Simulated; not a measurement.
# Run report: MnGe, geometry relaxation (part 1 of 3)

The run: geometry relaxation of MnGe (8 atoms in the cell). Method and program: DFT PBE, scalar-relativistic, plane waves, PAW, spin-polarised.

The structure derives from a Materials Project entry. Figures and captions count atoms from 1; the log counts them from 0 in places.

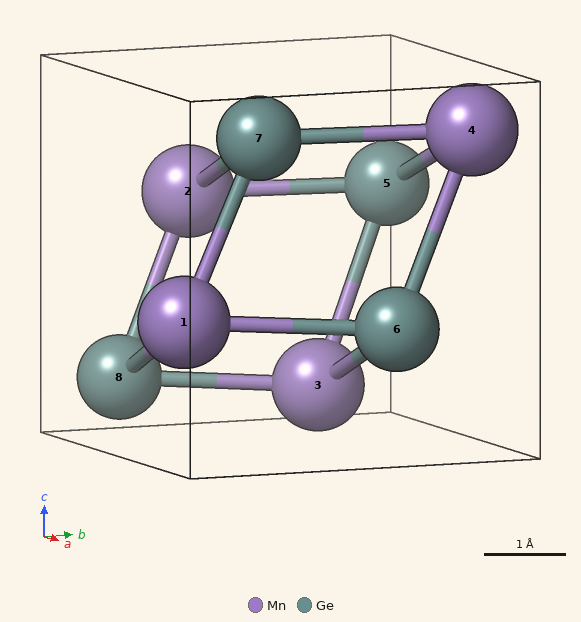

Figure 1. The starting structure (ball-and-stick view of the cell of the calculation, seen slightly off an axis; atoms are numbered from 1 in the order of the input). Near neighbours in the crystal (not all of them lie inside the picture): Mn has 7 Ge at 2.41 to 2.65 Å; Ge has 7 Mn at 2.41 to 2.65 Å.

**Input**
```yaml
crystal:
  lattice:
    - [4.72500306, 0.0, 0.0]
    - [0.0, 4.72500306, 0.0]
    - [0.0, 0.0, 4.72500306]
  atoms:
    - { symbol: Mn, position: [0.63711182, 0.13711182, 0.36288818], spin: 2.26 }
    - { symbol: Mn, position: [0.13711182, 0.36288818, 0.63711182], spin: 2.26 }
    - { symbol: Mn, position: [0.36288818, 0.63711182, 0.13711182], spin: 2.26 }
    - { symbol: Mn, position: [0.86288818, 0.86288818, 0.86288818], spin: 2.26 }
    - { symbol: Ge, position: [0.34236337, 0.84236337, 0.65763663] }
    - { symbol: Ge, position: [0.84236337, 0.65763663, 0.34236337] }
    - { symbol: Ge, position: [0.65763663, 0.34236337, 0.84236337] }
    - { symbol: Ge, position: [0.15763663, 0.15763663, 0.15763663] }
basis:
  ecutwfc: 420
kpoints:
  mp_grid: { grid: [8, 8, 8] }
hamiltonian:
  xc: pbe
scf:
  occupations: { method: gaussian, width: 0.1 }
output:
  forces: true
  stress: true
  eigenvalues: true
  populations: true
  write_density: true
  write_potential: true
  elf: true
  volumetric_format: npy
magnetization:
  spin_polarized: true
relax:
  adjacent_minimum: "off"
  f_tol: 0.005
  max_steps: 80
  cell: { stress_tol: 0.05 }
```

Hardware: 2 threads of Intel Xeon @ 2.50GHz (Skylake/Cascade Lake), 189 GiB of memory available, shared host.

Run as:
```bash
dft run input.yaml --threads 2 --pin off --max-ram 5120MiB --backend cpu --events-out ev --progress --plain --runs-dir out
```

**Log**
```
Engine: dft, x86_64-unknown-linux-gnu
Pseudopotentials: kind: paw
Pseudopotential: Mn, paw, valence charge 15, recommended cutoff 420 eV (normal), Mn.paw
Pseudopotential: Ge, paw, valence charge 14, recommended cutoff 420 eV (normal), Ge.paw
Functional definition: PBE
  parameter kappa = 0.804
  parameter beta = 0.06672455060314922
  exchange = pbe_x(kappa = kappa, mu = beta*pi^2/3)
  correlation = pbe_c(beta = beta)
Crystal: 8 atoms, lattice volume = 105.489 Å³
Basis set: ecut = 420 eV, 2103 PW (Γ), exchange–correlation on 64×64×64 points (8 copies of the dense FFT grid, shifted against one another)
Bands: 76, of which v1, the nominal top of the filled ones, is band 58 counted from 1 (57 counted from 0)
Symmetry: 12 space group operations
Space group: P213 (ITA 198), of the structure as read, at distance tolerance 4.7e-5 Å
Magnetic group: BNS 198.9 (UNI 1511), of the structure as read, at distance tolerance 4.7e-5 Å
k-points: 45 of 512 (time reversal used)
Non-local potential: Mn, projectors of the file, l = 0: 3, l = 1: 2, l = 2: 3, l = 3: 1
Non-local potential: Ge, projectors of the file, l = 0: 2, l = 1: 2, l = 2: 3, l = 3: 1
PAW form: soft (Blöchl's): semilocal exchange-correlation on the pseudo side does not see the compensation charge
PAW one-centre angular grid: Mn, 590 points (default); XC on 64 Gauss nodes
PAW one-centre angular grid: Ge, 590 points (default); XC on 64 Gauss nodes
Initial density: superposition of atomic densities (chi_scale 0.1, normalization cell)
Starting moments: Σ|m| = 9.04 μB on 4 of 8 sites
Initial wavefunctions: pseudopotential atomic-orbital guess
Functional: x = pbe(κ = 0.804, μ = 0.2195149727645171), c = pbe(β = 0.06672455060314922)
iter 1 solved again at ethr=2.96e-3 eV; its pass at ethr=3.10e-3 eV (dr2=3.43e0 eV) is discarded
SCF iter   1: F=—  HF=-32773.896025 eV  |F-HF|=—  |Δ(HF+E_count)|=         —  Δρ=3.41e-2 (↑3.36e-2 ↓3.41e-2)  dr2=3.44e0  dr2_m=8.08e-2  M=7.722 μB ∫|m|=8.828 μB  β_m=0.30  ethr=2.96e-3  ⟨swp⟩=1.6  Hψ=28593  notcnv=0
Mixer restart at iter 1: flushing history
preconditioner: auto → Kerker (q_TF=auto, 2.772 Å⁻¹)  [metal: Δε(μ)=0.019 eV  Ē_g=17.091 eV  σ=0.100 eV  W_gap=0.10  n_scr=32 (ndim 8)  ℏωp=33.1 eV  f_vac=0.000  D(μ)=4.45/eV (n_scr^D=32)]
spin=Collinear: Kerker preconditioning applied to the charge; magnetization (m = ρ↑ − ρ↓) channel mixes plain (no charge-response kernel on spin).
SCF iter   2: F=—  HF=-32772.673787 eV  |F-HF|=—  |Δ(HF+E_count)|=    1.22e0  Δρ=1.67e-2 (↑1.64e-2 ↓1.67e-2)  dr2=8.32e-1  dr2_m=8.13e-2  M=7.897 μB ∫|m|=9.092 μB  β_m=0.34  ethr=2.96e-3  ⟨swp⟩=2.0  Hψ=9438  notcnv=0
SCF iter   3: F=—  HF=-32773.966639 eV  |F-HF|=—  |Δ(HF+E_count)|=    1.29e0  Δρ=1.81e-2 (↑1.81e-2 ↓1.16e-2)  dr2=9.52e-1  dr2_m=5.78e-2  M=7.928 μB ∫|m|=9.191 μB  β_m=0.45  ethr=7.18e-4  ⟨swp⟩=2.0  Hψ=8752  notcnv=0  defer=746
SCF iter   4: F=—  HF=-32775.911616 eV  |F-HF|=—  |Δ(HF+E_count)|=    1.94e0  Δρ=9.13e-3 (↑9.13e-3 ↓6.55e-3)  dr2=4.28e-1  dr2_m=8.64e-3  M=7.886 μB ∫|m|=9.244 μB  β_m=0.74  ethr=7.18e-4  ⟨swp⟩=2.3  Hψ=9729  notcnv=0  defer=746
SCF iter   5: F=—  HF=-32776.070069 eV  |F-HF|=—  |Δ(HF+E_count)|=   1.58e-1  Δρ=7.82e-3 (↑7.82e-3 ↓4.84e-3)  dr2=1.22e-1  dr2_m=2.30e-3  M=7.814 μB ∫|m|=9.263 μB  β_m=0.87  ethr=3.69e-4  ⟨swp⟩=2.2  Hψ=10794  notcnv=0  defer=744
SCF iter   6: F=—  HF=-32776.138295 eV  |F-HF|=—  |Δ(HF+E_count)|=         —  Δρ=4.87e-3 (↑4.87e-3 ↓2.61e-3)  dr2=4.56e-2  dr2_m=1.35e-3  M=7.815 μB ∫|m|=9.254 μB  β_m=0.87  ethr=1.05e-4  ⟨swp⟩=2.7  Hψ=10745  notcnv=0  defer=744
Mixer restart at iter 6: flushing history
SCF iter   7: F=—  HF=-32776.152407 eV  |F-HF|=—  |Δ(HF+E_count)|=   1.41e-2  Δρ=4.84e-3 (↑4.84e-3 ↓1.06e-3)  dr2=1.34e-2  dr2_m=5.58e-3  M=7.906 μB ∫|m|=9.371 μB  β_m=0.68  ethr=3.93e-5  ⟨swp⟩=2.0  Hψ=12576  notcnv=0  defer=744
SCF iter   8: F=—  HF=-32776.142768 eV  |F-HF|=—  |Δ(HF+E_count)|=   9.64e-3  Δρ=7.19e-4 (↑7.04e-4 ↓7.19e-4)  dr2=7.61e-4  dr2_m=3.47e-4  M=7.876 μB ∫|m|=9.332 μB  β_m=0.84  ethr=1.16e-5  ⟨swp⟩=2.0  Hψ=13028  notcnv=0  defer=747
SCF iter   9: F=—  HF=-32776.142620 eV  |F-HF|=—  |Δ(HF+E_count)|=   1.47e-4  Δρ=1.03e-3 (↑1.03e-3 ↓3.00e-4)  dr2=1.08e-3  dr2_m=1.51e-4  M=7.887 μB ∫|m|=9.349 μB  β_m=0.84  ethr=6.56e-7  ⟨swp⟩=2.1  Hψ=12018  notcnv=0  defer=747
SCF iter  10: F=—  HF=-32776.142417 eV  |F-HF|=—  |Δ(HF+E_count)|=   2.03e-4  Δρ=4.94e-4 (↑4.94e-4 ↓1.89e-4)  dr2=3.34e-4  dr2_m=2.46e-5  M=7.883 μB ∫|m|=9.345 μB  β_m=0.88  ethr=6.56e-7  ⟨swp⟩=2.0  Hψ=10783  notcnv=0  defer=747
SCF iter  11: F=—  HF=-32776.142384 eV  |F-HF|=—  |Δ(HF+E_count)|=   3.26e-5  Δρ=1.90e-5 (↑1.90e-5 ↓1.80e-5)  dr2=9.04e-7  dr2_m=1.77e-7  M=7.879 μB ∫|m|=9.339 μB  β_m=0.94  ethr=2.88e-7  ⟨swp⟩=3.0  Hψ=12294  notcnv=0  defer=747
SCF iter  12: F=—  HF=-32776.142381 eV  |F-HF|=—  |Δ(HF+E_count)|=   3.89e-6  Δρ=1.09e-5 (↑1.09e-5 ↓1.04e-5)  dr2=4.65e-7  dr2_m=3.45e-10  M=7.879 μB ∫|m|=9.340 μB  β_m=0.91  ethr=7.79e-10  ⟨swp⟩=2.0  Hψ=10709  notcnv=0  defer=747
SCF iter  13: F=—  HF=-32776.142381 eV  |F-HF|=—  |Δ(HF+E_count)|=   5.53e-8  Δρ=3.36e-6 (↑3.36e-6 ↓3.30e-6)  dr2=4.79e-8  dr2_m=4.08e-11  M=7.879 μB ∫|m|=9.339 μB  β_m=0.95  ethr=4.01e-10  ⟨swp⟩=2.0  Hψ=7974  notcnv=0  defer=747
SCF iter  14: F=-32776.142381 eV  HF=-32776.142381 eV  |F-HF|=2.26e-9  |Δ(HF+E_count)|=   4.71e-9  Δρ=7.87e-7 (↑7.87e-7 ↓7.14e-7)  dr2=2.54e-9  dr2_m=3.21e-12  M=7.879 μB ∫|m|=9.339 μB  ethr=4.13e-11  ⟨swp⟩=10.1  Hψ=42529  notcnv=0
SCF 1 converged in 14 iterations: F = -32776.142381 eV  dr2 = 2.54e-9
  greatest PAW one-centre occupation: 1.001 electrons in one spin orbital (limit 2), on the Mn atom at site 2 (counted from 0), in its partial waves of l = 1
relax step   1: F+E_penalty+E_count = -32776.14238066 eV  Δ(F+E_penalty+E_count) = +0.000e0 eV  max|allowed force component| = 5.238e-2 eV/Å  Δτ_max = 0.0000 Å  P = +3.099 GPa  Ω = 105.489 Å³  (14 SCF iters, dr2 threshold 1.00e-7 eV, accepted)
Crystal: 8 atoms, lattice volume = 107.273 Å³
Initial density: handed on by an earlier stage of this run
Starting moments: Σ|m| = 9.04 μB on 4 of 8 sites; this step starts from the density that it was given
Initial wavefunctions: those handed on with the density
iter 1 solved again at ethr=7.11e-6 eV; its pass at ethr=3.10e-3 eV (dr2=8.25e-3 eV) is discarded
SCF iter   1: F=—  HF=-32776.155282 eV  |F-HF|=—  |Δ(HF+E_count)|=         —  Δρ=4.11e-3 (↑4.11e-3 ↓1.32e-3)  dr2=8.28e-3  dr2_m=6.70e-3  M=7.982 μB ∫|m|=9.514 μB  β_m=0.65  ethr=7.11e-6  ⟨swp⟩=1.7  Hψ=27400  notcnv=0
preconditioner: auto → Kerker (q_TF=auto, 2.435 Å⁻¹)  [metal: Δε(μ)=0.012 eV  Ē_g=17.302 eV  σ=0.100 eV  W_gap=0.07  n_scr=26 (ndim 8)  ℏωp=32.9 eV  f_vac=0.000  D(μ)=3.21/eV (n_scr^D=26)]
spin=Collinear: Kerker preconditioning applied to the charge; magnetization (m = ρ↑ − ρ↓) channel mixes plain (no charge-response kernel on spin).
SCF iter   2: F=—  HF=-32776.157856 eV  |F-HF|=—  |Δ(HF+E_count)|=   2.57e-3  Δρ=1.00e-3 (↑6.69e-4 ↓1.00e-3)  dr2=1.57e-3  dr2_m=9.10e-5  M=7.962 μB ∫|m|=9.483 μB  β_m=0.45  ethr=7.11e-6  ⟨swp⟩=2.0  Hψ=12953  notcnv=0
SCF iter   3: F=—  HF=-32776.159548 eV  |F-HF|=—  |Δ(HF+E_count)|=   1.69e-3  Δρ=6.72e-4 (↑4.81e-4 ↓6.72e-4)  dr2=2.11e-4  dr2_m=2.86e-4  M=7.972 μB ∫|m|=9.497 μB  β_m=0.69  ethr=1.36e-6  ⟨swp⟩=2.0  Hψ=11714  notcnv=0
SCF iter   4: F=—  HF=-32776.162038 eV  |F-HF|=—  |Δ(HF+E_count)|=   2.49e-3  Δρ=3.77e-4 (↑2.33e-4 ↓3.77e-4)  dr2=5.41e-4  dr2_m=6.13e-6  M=7.976 μB ∫|m|=9.504 μB  β_m=0.85  ethr=1.82e-7  ⟨swp⟩=2.0  Hψ=10268  notcnv=0
SCF iter   5: F=—  HF=-32776.162221 eV  |F-HF|=—  |Δ(HF+E_count)|=   1.83e-4  Δρ=4.03e-4 (↑4.03e-4 ↓1.77e-4)  dr2=2.19e-4  dr2_m=1.45e-5  M=7.989 μB ∫|m|=9.526 μB  β_m=0.89  ethr=1.82e-7  ⟨swp⟩=3.0  Hψ=12824  notcnv=0
SCF iter   6: F=—  HF=-32776.162455 eV  |F-HF|=—  |Δ(HF+E_count)|=   2.34e-4  Δρ=2.33e-4 (↑2.33e-4 ↓9.86e-5)  dr2=7.56e-5  dr2_m=5.22e-6  M=7.986 μB ∫|m|=9.523 μB  β_m=0.78  ethr=1.82e-7  ⟨swp⟩=2.0  Hψ=10630  notcnv=0
SCF iter   7: F=—  HF=-32776.162515 eV  |F-HF|=—  |Δ(HF+E_count)|=   6.04e-5  Δρ=3.85e-5 (↑3.85e-5 ↓1.40e-5)  dr2=1.61e-6  dr2_m=2.21e-7  M=7.984 μB ∫|m|=9.518 μB  β_m=0.89  ethr=6.52e-8  ⟨swp⟩=2.0  Hψ=11735  notcnv=0
SCF iter   8: F=—  HF=-32776.162517 eV  |F-HF|=—  |Δ(HF+E_count)|=   2.17e-6  Δρ=1.04e-5 (↑1.04e-5 ↓7.41e-6)  dr2=2.99e-7  dr2_m=2.62e-9  M=7.984 μB ∫|m|=9.518 μB  β_m=0.94  ethr=1.38e-9  ⟨swp⟩=2.0  Hψ=11860  notcnv=0
SCF iter   9: F=-32776.162518 eV  HF=-32776.162518 eV  |F-HF|=1.13e-7  |Δ(HF+E_count)|=   5.33e-7  Δρ=5.61e-6 (↑5.61e-6 ↓4.93e-6)  dr2=1.27e-7  dr2_m=1.81e-10  M=7.983 μB ∫|m|=9.518 μB  ethr=2.57e-10  ⟨swp⟩=6.0  Hψ=43611  notcnv=0
SCF 2 converged in 9 iterations: F = -32776.162518 eV  dr2 = 1.27e-7
relax step   2: F+E_penalty+E_count = -32776.16251784 eV  Δ(F+E_penalty+E_count) = -2.014e-2 eV  max|allowed force component| = 2.573e-2 eV/Å  Δτ_max = 0.0052 Å  P = +0.599 GPa  Ω = 107.273 Å³  energy of the carried Pulay correction = -6.393e-4 eV  (9 SCF iters, dr2 threshold 8.00e-7 eV, accepted)
Crystal: 8 atoms, lattice volume = 107.685 Å³
iter 1 solved again at ethr=4.26e-7 eV; its pass at ethr=3.10e-3 eV (dr2=4.94e-4 eV) is discarded
```

The PBE cell relaxation behind this (8 atoms in its input) took 12 min (wall time) on 2 threads of Intel Xeon at 2.5 GHz (Skylake/Cascade Lake). The machine was shared, and the program was a development build.
